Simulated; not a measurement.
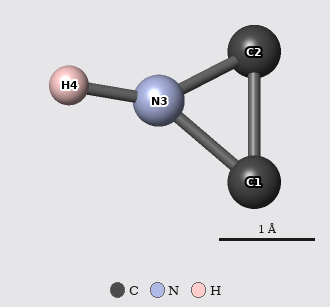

The input geometry (ball-and-stick view, seen at a tilt; atoms are numbered from 1 in the order of the input).

# Single-point calculation, with input and output: C2HN

C2HN, computed with RKS wB97M-V/def2-TZVPP.

The geometry comes from this level: PBE0-D4/def2-TZVP.

### Input
```yaml
crystal:
  periodic: [false, false, false]
  atoms:
    - {symbol: C, position_ang: [-0.300228, -0.526249, 0.917959]}
    - {symbol: C, position_ang: [1.040906, -0.122043, 0.333680]}
    - {symbol: N, position_ang: [-0.133487, 0.116837, -0.225572]}
    - {symbol: H, position_ang: [-0.607191, 0.531455, -1.026067]}
basis:
  gaussian: {orbitals: def2-TZVPP}
hamiltonian: {xc: {name: wB97M-V}}
```

Hardware: 2 threads of Arm Neoverse V2, 23 GiB of memory available, shared host.

Run as:
```bash
dft run in.yaml --threads 2 --pin off --events-out ev --progress --plain --max-ram 4352MiB
```

### Output
```
Functional definition: wB97M-V
  name "wB97M-V"
  cite "Mardirossian & Head-Gordon, J. Chem. Phys. 144, 214110 (2016) doi:10.1063/1.4952647"
  cite "Becke, J. Chem. Phys. 107, 8554 (1997) doi:10.1063/1.475007"
  cite "Vydrov & Van Voorhis, J. Chem. Phys. 133, 244103 (2010) doi:10.1063/1.3521275"
  # Of w^i u^j: cxij and so on, Table III.
  parameter omega = 0.3/bohr
  parameter cx = 0.15
  parameter cx01 = 1.007
  parameter cx10 = 0.259
  parameter css00 = 0.443
  parameter css04 = -1.437
  parameter css10 = -4.535
  parameter css20 = -3.390
  parameter css43 = 4.278
  parameter cos00 = 1.000
  parameter cos10 = 1.358
  parameter cos20 = 2.924
  parameter cos21 = -8.812
  parameter cos60 = -1.390
  parameter cos61 = 9.142
  parameter b = 6.0
  parameter c = 0.01
  gx(w, u) = 1 - cx + cx01*u + cx10*w
  gss(w, u) = css00 + css04*u^4 + css10*w + css20*w^2 + css43*w^4*u^3
  gos(w, u) = cos00 + cos10*w + (cos20 + cos21*u)*w^2 + (cos60 + cos61*u)*w^6
  exchange = spin_sum(e_x_unif_sr(omega)*gx(b97_w, b97_u_x)) + cx*exact_x_sr(omega) + exact_x_lr(omega)
  correlation = spin_sum(e_c_pw_mod_same_spin*gss(b97_w, b97_u_same))
      + integral(e_c_pw_mod_opposite_spin*gos(b97_w_opposite, b97_u_opposite)) + vv10(b, c)
574 factors; their error is unknown
129 factors; integrals over basis functions are off by at most 7.6e-6 eV
mean field evaluation 1: about -3573.2498 eV, gradient 2.5e1 eV
mean field evaluation 2: about -3574.2414 eV, gradient 1.5e1 eV
mean field evaluation 4: about -3574.6380 eV, gradient 1.3e0 eV
mean field evaluation 8: about -3574.6440 eV, gradient 4.1e-1 eV
mean field evaluation 16: about -3574.6443 eV, gradient 4.4e-5 eV
mean field -3574.64430362 eV, -131.3657551773 hartree, gradient 4.4e-5 eV, S^2 0.000000; 0 other end points of the search recorded, 0 dependent functions left out
reference -3574.64433692 eV, -131.3657564008 hartree; 10, 10 occupied and 97, 97 virtual orbitals, 574 factors
Total energy: -3574.64433692 eV, -131.3657564008 hartree
```

### Key numbers

| quantity | value |
| --- | --- |
| outcome | converged |
| total energy | −3574.6443 eV |
| SCF solution under orbital rotations | stable |
| wall time | 1.8 s (CPU time 3.4 s) |
| peak memory | 0.16 GiB |
